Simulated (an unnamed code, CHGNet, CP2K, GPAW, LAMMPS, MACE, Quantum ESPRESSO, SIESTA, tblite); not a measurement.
# Glassy 85GeO2-15Li2O (mol %) (78 atoms) in GPAW

Aim: run glassy 85GeO2-15Li2O (mol %) (78 atoms) in GPAW and see how near its forces come to a plane-wave reference.

Main program and level: GPAW 26.7.0; the method is named at each step.

## (1) Starting point

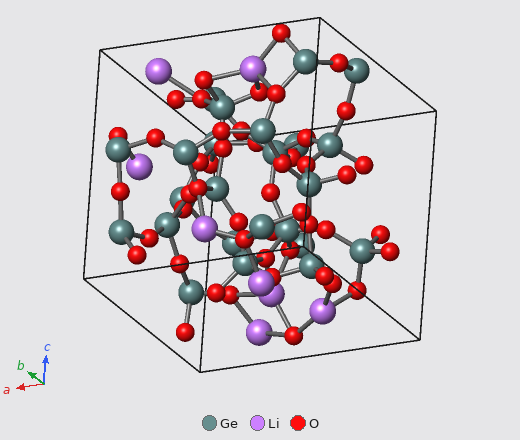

Start, viewed from a free direction; germanium teal, lithium purple, oxygen red. Some periodic images of atoms are drawn too.

The cell holds 78 atoms: 22 Ge, 8 Li and 48 O. Cell: a = 10.316 Å, b = 10.316 Å, c = 10.316 Å, α = 90.0°, β = 90.0°, γ = 90.0°. 78 atoms (22 Ge, 8 Li, 48 O) placed at random at 3.6 g/cm³, melted at 4000 K for 10 ps at fixed volume with the Morse and Coulomb pair potential with partial charges (Pedone, Malavasi, Menziani, Cormack and Segre, J. Phys. Chem. B 110, 11780 (2006)). Quenched from 4000 K to 300 K at 10 K/ps and fixed volume, held 10 ps at zero pressure.

The yardstick, on the same geometry:

```
method                                           : Kohn-Sham DFT, PBE, SSSP efficiency 1.3.0 pseudopotentials, plane waves (Quantum ESPRESSO 7.5); sssp-pbe-1.3.0-efficiency, cutoffs 60/480 Ry, Γ point
r.m.s. force component                           : 1.172 eV/Å
longest force                                    : 4.79 eV/Å
pressure                                         : 6.418 GPa
gap (highest filled to lowest empty level) : 1.029 eV
time                                             : 2.1 min on 4 MPI ranks of Arm Neoverse V2, shared host
CPU time                                         : 8.5 min
```

## (2) PBE, LCAO dzp, h 0.18 Å

Method: Kohn-Sham DFT, PBE, PAW, atomic orbitals (dzp).

run.py

```python
import numpy as np
from ase.io import read
from gpaw import GPAW, FermiDirac

atoms = read("structure.xyz")
atoms.calc = GPAW(
    mode="lcao",
    basis="dzp",
    h=0.18,
    xc="PBE",
    kpts={"size": (1, 1, 1), "gamma": True},
    occupations=FermiDirac(0.05),
    maxiter=200,
    symmetry={"point_group": False},
    txt="gpaw.txt",
)
energy = atoms.get_potential_energy(force_consistent=True)
forces = atoms.get_forces()
print(f"energy {energy:.6f} eV")
print("forces (eV/A)")
for i, (a, f) in enumerate(zip(atoms, forces)):
    print(f"{i:4d} {a.symbol:2s} {f[0]:10.5f} {f[1]:10.5f} {f[2]:10.5f}")
print(f"Fermi level {atoms.calc.get_fermi_level():.4f} eV")
for k in range(len(atoms.calc.get_ibz_k_points())):
    for s in range(atoms.calc.get_number_of_spins()):
        e = atoms.calc.get_eigenvalues(kpt=k, spin=s)
        n = np.searchsorted(e, atoms.calc.get_fermi_level())
        print(f"k {k} spin {s} levels about the Fermi level:", np.round(e[max(n - 6, 0):n], 4).tolist(), "|", np.round(e[n:n + 6], 4).tolist())
```

structure.xyz

```xyz
78
Lattice="10.31597 0.00000 0.00000 0.00000 10.31597 0.00000 0.00000 0.00000 10.31597" Properties=species:S:1:pos:R:3 pbc="T T T"
Ge 6.11985 7.14701 4.75515
Ge 9.15934 5.67275 4.16105
Ge 5.67007 7.94588 8.03067
Ge 2.05473 6.58066 4.61320
Ge 2.02637 1.77517 3.56664
Ge 0.33578 6.32678 9.59674
Ge 5.91611 10.29513 5.08505
Ge 2.46830 5.14808 1.57731
Ge 4.92619 3.07168 4.40347
Ge 2.65719 9.71909 5.82574
Ge 9.10776 0.00279 5.64737
Ge 9.95295 3.14524 6.45708
Ge 5.99337 0.93040 9.21474
Ge 2.45448 9.57962 1.53708
Ge 5.55257 5.28467 2.08290
Ge 9.22433 1.94435 9.37381
Ge 9.39940 2.84009 2.31263
Ge 9.57343 8.73907 2.65079
Ge 7.41615 5.58806 9.59530
Ge 0.94113 9.59251 8.75774
Ge 5.33418 3.81959 7.62649
Ge 2.25383 4.72482 7.16506
Li 3.57386 9.29820 8.91939
Li 8.51274 8.46601 9.85206
Li 3.56190 2.02688 0.97775
Li 6.07394 1.98675 2.12602
Li 3.69745 7.09223 0.19074
Li 9.65472 7.47836 6.11036
Li 5.53049 8.91320 2.14748
Li 7.38170 0.46597 1.19480
O 4.12257 5.48799 1.16962
O 5.47613 6.21279 3.54921
O 9.14614 4.42411 2.91839
O 1.30095 3.45523 6.65019
O 6.01927 8.87122 4.06810
O 5.64500 1.44712 4.26669
O 2.50946 8.15931 4.97106
O 3.83630 8.53028 1.60052
O 2.69783 0.79123 2.29355
O 9.56352 2.80708 0.55170
O 2.16604 9.69185 7.43843
O 1.11928 5.58238 8.20182
O 5.72165 7.54324 6.36660
O 6.57365 4.59453 8.47519
O 6.72220 5.46726 0.84147
O 5.48510 3.72489 2.94026
O 5.46798 2.17007 8.09659
O 2.36917 3.48061 1.45259
O 4.39285 10.11017 5.90094
O 8.51841 9.15429 1.29383
O 5.66285 9.64378 8.56989
O 9.66844 1.59021 5.86143
O 4.26390 7.40357 8.74825
O 2.39496 5.77375 3.19135
O 0.98920 8.94663 2.24506
O 10.21652 0.53674 9.13881
[... 18 atom lines left out ...]
O 3.69662 4.19932 7.90317
O 2.73889 5.74331 5.92044
O 0.24201 8.03284 9.23568
O 7.70737 1.23606 9.47811
```

Command:

```bash
$ OMP_NUM_THREADS=1 python run.py > output.txt
```

The log of the run:

```text
energy -429.788793 eV
forces (eV/A)
   0 Ge    3.51436    3.34378    1.15260
   1 Ge    0.71709   -0.16152    0.30870
   2 Ge    0.41443   -0.06461    0.36746
   3 Ge   -1.23296    0.24732   -0.20262
   4 Ge   -0.03098    0.08059    0.16061
   5 Ge    4.92130   -0.08575   -1.76558
   6 Ge   -1.50589   -1.11953    0.33275
   7 Ge   -0.74516   -2.77434    2.26971
   8 Ge   -0.95992   -2.12053    1.94428
   9 Ge    2.17413   -1.95846   -2.60785
  10 Ge   -0.00489   -0.69351   -0.44167
  11 Ge   -0.85843    0.49237    0.53051
  12 Ge    0.33822    0.93954   -1.26522
  13 Ge   -0.79107   -2.55655    1.32526
  14 Ge    0.05831   -0.81335    1.28907
  15 Ge    2.76189    1.51577    1.57825
  16 Ge    0.41664    1.11112   -1.07648
  17 Ge    0.07822   -1.12400   -2.64462
  18 Ge   -1.54904    2.77204   -1.91148
  19 Ge    0.29864   -1.22907   -1.26005
  20 Ge   -0.75365   -1.28834   -1.88809
  21 Ge   -0.87931    1.81565    1.54185
  22 Li    0.45512   -0.19488   -0.08088
  23 Li    0.11405    0.17606   -0.02836
[...]
70 O    -2.08574    2.47091   -1.26110
  71 O     0.70965    0.40668    2.84015
  72 O    -0.53246   -0.54445   -1.70315
  73 O    -0.92325    1.33207    0.64890
  74 O    -0.06571   -0.17137    2.75632
  75 O     3.57727    0.12208    0.12262
  76 O    -1.53549    0.49276   -0.05268
  77 O    -2.83563   -2.30866    0.92967
Fermi level 3.2134 eV
k 0 spin 0 levels about the Fermi level: [2.1365, 2.258, 2.3995, 2.5429, 2.667, 2.8021] | [3.6212, 5.0935, 5.3891, 5.7826, 5.8988, 6.4022]
```

gpaw.txt:

```text
Input parameters:
  mode=LCAO(),
  basis={'default': 'dzp'},
  h=0.18,
  kpts=MonkhorstPack(size=(1, 1, 1), gamma=True),
  maxiter=200,
  occupations=Occupations(name='fermi-dirac', width=0.05, fixmagmom=False),
  symmetry=Symmetry(point_group=False),
  xc=XC(name='PBE')
Unit cell  # Å
| periodic |         x |         y |         z |   lengths |    angles |
|----------|-----------|-----------|-----------|-----------|-----------|
|      yes | 10.315970 |  0.000000 |  0.000000 | 10.315970 | 90.000000 |
|      yes |  0.000000 | 10.315970 |  0.000000 | 10.315970 | 90.000000 |
|      yes |  0.000000 |  0.000000 | 10.315970 | 10.315970 | 90.000000 |
Number of symmetries: 1
Symmetry operations  # r_c * U_cc + t_c -> r_c
|   | kind |            matrix            |
|---|------|------------------------------|
| 0 |  E   |  1, 0, 0,  0, 1, 0,  0, 0, 1 |
BZ-sampling:
  Number of BZ points: 1
  Number of IBZ points: 1
  Monkhorst-Pack size: [1, 1, 1]
  Monkhorst-Pack shift: [0, 0, 0]
[... lines left out ...]
eigensolver:
density mixing:
  MSR1-Mixer
occupation numbers:
  Fermi-Dirac:
    width: 0.0500  # eV
FastPoissonSolver using
    Stencil: 6*3+1=19 point O(h^6) finite-difference Laplacian
xc functional:
  name: PBE with 2 nearest neighbor stencil
interpolation: tri-quintic # 5. degree polynomial
convergence criteria:
- Maximum [total energy] change in last 3 cyles: 0.0005 eV / valence electron
- Maximum integral of absolute [dens]ity change: 0.0001 electrons / valence electron
- Maximum integral of absolute [eigenst]ate change: 4e-08 eV^2 / valence electron
maximum number of iterations: 200
SCF iterations
|iter     |      energy | eigst |  dens |
|---------|-------------|-------|-------|
|iter:   1| -493.036747 |      c|       |
|iter:   2| -477.749272 |      c| -0.73 |
|iter:   3| -430.612024 |      c| -0.78 |
|iter:   4| -429.957711 |      c| -1.40 |
|iter:   5| -429.880007 |      c| -1.70 |
|iter:   6| -429.790818c|      c| -2.18 |
|iter:   7| -429.789141c|      c| -2.79 |
|iter:   8| -429.788541c|      c| -3.23 |
|iter:   9| -429.788526c|      c| -3.68 |
|iter:  10| -429.788526c|      c| -4.13c|
Converged in 10 steps
Energy contributions relative to reference atoms: (reference = -1355731.245772)
Energy contributions:
  Kinetic:        1431.098918
  Coulomb:       -1258.578970
  Zero:             15.796229
  External:          0.000000
  Xc:             -618.104436
  Entropy:          -0.000534
  Spinorbit:         0.000000
  ----------------------------
  Free energy:    -429.788793
  Extrapolated:   -429.788526
dipole moment: (20.755704, 10.986091, 34.619717)  # |e|*Ang
Fermi level: 3.213
Eigenvalues  # (at kpt = [0.000, 0.000, 0.000])
| band index |      eig [eV] | occ [0-2] |
|------------|---------------|-----------|
|          0 |       -18.688 |     2.000 |
|        ... |               |           |
|        184 |         2.068 |     2.000 |
|        185 |         2.100 |     2.000 |
[...]
|        199 |         6.721 |     0.000 |
|        ... |               |           |
|        234 |        10.530 |     0.000 |
Gap: 0.819 eV
Transition (v -> c):
  (s=0, k=0, n=191, [0.00, 0.00, 0.00]) -> (s=0, k=0, n=192, [0.00, 0.00, 0.00])
No difference between direct/indirect transitions
```

Banners, paths, timers and routine set-up lines are dropped from the logs unmarked, and long logs keep their key lines alone; longer cuts are marked.

Numbers from this run, and their distance from the reference:

```yaml
r_m_s_force_component: 1.575 eV/Å
r_m_s_difference_of_force_components: 470.9 meV/Å
longest_difference_of_force_vectors: 2021 meV/Å
force_difference_over_r_m_s_force: 40.18 %
slope_of_forces_against_the_reference_s: 1.322
correlation_of_force_components: 0.9839
spacing_of_highest_filled_and_lowest_empty_level: 0.8191 eV
gap_difference: -0.2102 eV
```

This run lies far from the reference in forces at the same functional. Basis and potentials both differ; the latter hold 384 valence electrons against the reference's 620.

Length of the force difference by element (eV/Å):

```csv
element,atoms,mean,most
Ge,22,0.53,1.0
Li,8,0.14,0.26
O,48,0.89,2.0
```

Levels nearest the highest filled one (eV from it): -0.67, -0.54, -0.40, -0.26, -0.14, 0.00, 0.82, 2.29, 2.59, 2.98, 3.10, 3.60.

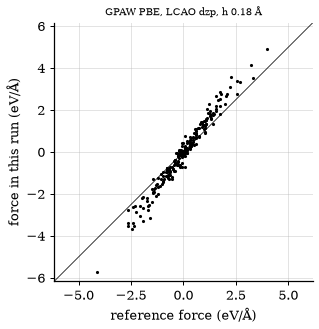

Force components against those of the reference; the line marks equality.

A closer look about O70, which bears the longest force: 12 atoms, nearest first, numbered in the order of the input, with positions taken from that point.

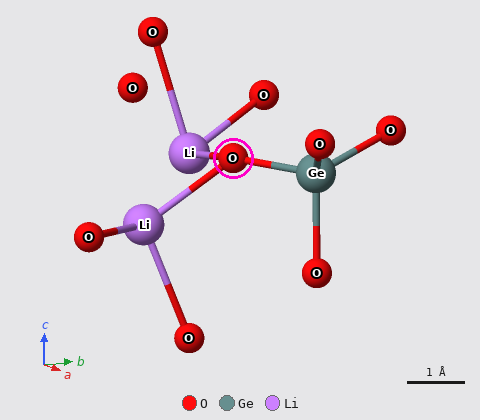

The atoms of the table, within 3.3 Å (arrows a, b, c point along x, y, z); some may hide others; the central atom is ringed.

```csv
atom,x,y,z,distance (Å),bonds,Fx,Fy,Fz (eV/Å)
O70,0.00,0.00,0.00,0.00,3,-5.71,-3.66,0.46
Ge17,1.30,0.99,-0.11,1.63,4,0.42,1.11,-1.08
Li30,-0.72,-1.38,-1.22,1.98,4,1.80,-0.04,0.09
Li26,-2.03,0.14,-0.29,2.05,4,0.78,0.46,0.42
O40,1.46,0.96,-1.87,2.56,2,1.21,1.09,-2.19
O67,2.66,0.39,0.71,2.78,2,1.34,-0.89,1.87
O33,1.04,2.57,0.50,2.82,2,-0.62,2.21,-0.88
O36,-2.46,-0.40,1.85,3.10,3,0.21,2.04,-3.04
O50,0.42,-3.01,-1.13,3.24,3,-1.18,0.47,-0.71
O46,-2.62,1.87,0.52,3.26,3,1.63,-0.05,-3.54
O65,1.18,-2.57,1.66,3.28,2,-0.49,1.34,1.25
O78,-0.40,-0.61,-3.26,3.34,3,-2.84,-2.31,0.93
```

Atoms are counted from 1 here, from 0 in the log.

Forces lie 40 % from the reference's.

## (3) PBE, LCAO sz(dzp), h 0.18 Å

Method: Kohn-Sham DFT, PBE, PAW, atomic orbitals (sz(dzp)).

run.py: that of step 2 with these lines changed.

```diff
@@ -7,3 +7,3 @@
     mode="lcao",
-    basis="dzp",
+    basis="sz(dzp)",
     h=0.18,
```

structure.xyz is that of step 2.

The log of the run:

```text
energy -356.757301 eV
forces (eV/A)
   0 Ge    2.95978    2.94063    1.53640
   1 Ge    0.51930   -0.84001    0.26703
   2 Ge    0.37219   -0.09601   -0.46488
   3 Ge   -0.64350    0.23968   -0.58432
   4 Ge   -0.69105    0.13998    0.20403
   5 Ge    4.53854   -0.43745   -1.38498
   6 Ge   -1.68279   -0.68697    0.94035
   7 Ge   -1.40758   -2.29080    2.58374
   8 Ge   -0.65367   -1.59379    2.29042
   9 Ge    1.96329   -2.06214   -2.46468
  10 Ge    0.19618    0.21372   -0.68910
  11 Ge   -1.05291    0.17507    0.06191
  12 Ge    0.24503    0.75561   -1.81410
  13 Ge   -0.92616   -2.58799    1.55260
  14 Ge    0.49289   -0.68693    1.53194
  15 Ge    2.62337    1.32843    1.40922
  16 Ge    1.03434    1.64185   -0.65801
  17 Ge    0.56237   -0.91204   -2.53077
  18 Ge   -0.94468    2.30040   -1.76301
  19 Ge   -0.27880   -1.02031   -1.61861
  20 Ge   -0.31548   -1.37755   -1.87537
  21 Ge   -0.49733    1.73464    1.84768
  22 Li    0.29091    0.12948   -0.24819
  23 Li    0.17065    0.08665   -0.23772
[...]
70 O    -1.90112    2.63923   -1.40302
  71 O     0.89863    0.38080    2.49553
  72 O    -0.47981   -0.41056   -1.57339
  73 O    -0.69257    1.18090    0.52605
  74 O    -0.08516   -0.07855    2.45714
  75 O     2.99021    0.02185    0.10146
  76 O    -1.70475    0.43197    0.05432
  77 O    -2.49278   -2.14772    1.17686
Fermi level 4.1542 eV
k 0 spin 0 levels about the Fermi level: [3.5124, 3.6103, 3.6283, 3.8235, 3.9637, 4.0203] | [4.2715, 5.8617, 6.2437, 6.6592, 6.7139, 7.2601]
```

gpaw.txt:

```text
Input parameters:
  mode=LCAO(),
  basis={'default': 'sz(dzp)'},
  h=0.18,
  kpts=MonkhorstPack(size=(1, 1, 1), gamma=True),
  maxiter=200,
  occupations=Occupations(name='fermi-dirac', width=0.05, fixmagmom=False),
  symmetry=Symmetry(point_group=False),
  xc=XC(name='PBE')
Unit cell  # Å
| periodic |         x |         y |         z |   lengths |    angles |
[... lines left out ...]
  Fermi-Dirac:
[... lines left out ...]
convergence criteria:
- Maximum [total energy] change in last 3 cyles: 0.0005 eV / valence electron
[... lines left out ...]
Converged in 26 steps
[... lines left out ...]
  Free energy:    -356.757301
  Extrapolated:   -356.724773
dipole moment: (21.785459, 12.098599, 34.411846)  # |e|*Ang
Fermi level: 4.154
Eigenvalues  # (at kpt = [0.000, 0.000, 0.000])
| band index |      eig [eV] | occ [0-2] |
|------------|---------------|-----------|
|          0 |       -17.992 |     2.000 |
|        ... |               |           |
|        184 |         3.357 |     2.000 |
|        185 |         3.434 |     2.000 |
[...]
|        199 |         7.524 |     0.000 |
|        ... |               |           |
|        234 |        12.230 |     0.000 |
Gap: 0.251 eV
Transition (v -> c):
  (s=0, k=0, n=191, [0.00, 0.00, 0.00]) -> (s=0, k=0, n=192, [0.00, 0.00, 0.00])
No difference between direct/indirect transitions
```

Against the reference:

* r.m.s. force component: 1.585 eV/Å
* r.m.s. difference of force components: 572 meV/Å
* longest difference of force vectors: 2542 meV/Å
* force difference over r.m.s. force: 48.8 %
* slope of forces against the reference's: 1.295
* correlation of force components: 0.9578
* gap (highest filled to lowest empty level): 0.2512 eV
* gap difference: -0.7781 eV

This is a coarse setting, run to see what it loses.

Against the first run (40 %), the force difference from the reference is 49 % (26 SCF steps against 10), with 288 basis functions against 950: the smaller basis costs accuracy.

## (4) PBE, LCAO dzp, h 0.22 Å

Method: Kohn-Sham DFT, PBE, PAW, atomic orbitals (dzp).

run.py: that of step 3 with these lines changed.

```diff
@@ -7,4 +7,4 @@
     mode="lcao",
-    basis="sz(dzp)",
-    h=0.18,
+    basis="dzp",
+    h=0.22,
     xc="PBE",
```

structure.xyz is that of step 3.

The log of the run:

```text
energy -420.912148 eV
forces (eV/A)
   0 Ge    3.51926    3.34874    1.14936
   1 Ge    0.70710   -0.16132    0.32659
   2 Ge    0.41367   -0.05302    0.38225
   3 Ge   -1.21647    0.23865   -0.19429
   4 Ge   -0.01947    0.08887    0.16317
   5 Ge    4.92260   -0.08530   -1.75334
[...]
75 O     3.30760   -0.06763    0.08869
  76 O    -1.37264    0.59288   -0.01784
  77 O    -2.93018   -2.52785    1.04883
Fermi level 3.2155 eV
k 0 spin 0 levels about the Fermi level: [2.1392, 2.2622, 2.4014, 2.5465, 2.6689, 2.8052] | [3.6224, 5.0966, 5.3922, 5.7869, 5.9028, 6.405]
```

gpaw.txt:

```text
Input parameters:
  mode=LCAO(),
  basis={'default': 'dzp'},
  h=0.22,
  kpts=MonkhorstPack(size=(1, 1, 1), gamma=True),
  maxiter=200,
  occupations=Occupations(name='fermi-dirac', width=0.05, fixmagmom=False),
[... lines left out ...]
  Fermi-Dirac:
[... lines left out ...]
convergence criteria:
- Maximum [total energy] change in last 3 cyles: 0.0005 eV / valence electron
[... lines left out ...]
Converged in 10 steps
[... lines left out ...]
  Free energy:    -420.912148
[... lines left out ...]
Fermi level: 3.216
[... lines left out ...]
|        ... |               |           |
|        234 |        10.534 |     0.000 |
Gap: 0.817 eV
Transition (v -> c):
  (s=0, k=0, n=191, [0.00, 0.00, 0.00]) -> (s=0, k=0, n=192, [0.00, 0.00, 0.00])
No difference between direct/indirect transitions
```

Numbers from this run, and their distance from the reference:

```
r.m.s. force component                           : 1.581 eV/Å
r.m.s. difference of force components            : 485.4 meV/Å
longest difference of force vectors              : 2332 meV/Å
force difference over r.m.s. force               : 41.42 %
slope of forces against the reference's          : 1.325
correlation of force components                  : 0.9817
gap (highest filled to lowest empty level) : 0.8172 eV
gap difference                                   : -0.2121 eV
energy less the same-level run's                 : 113.8 meV/atom
r.m.s. force difference from the same-level run  : 105.2 meV/Å
```

This is a coarse setting, run to see what it loses.

Against the first run (40 %), the force difference from the reference is 41 %: the change moves forces by 105 meV/Å r.m.s., so most of the difference comes from elsewhere.

The forces add up to 0.73 eV/Å instead of zero, usually a sign of too coarse a grid.

(Continued in part 2 of 2.)

[Also dropped from logs without a mark: logging warnings of Python, and SIESTA's first energy breakdown and zero terms.]

[Logs are printed without paths, hosts, clocks, repeated set-up lines and the standing remarks that a program may print on its own settings, such as how far it seeks lower states.]

[Hosts, paths, dates, database ids (printed as entryN), source tags and the programs' standing remarks are cut or masked in the printed files.]
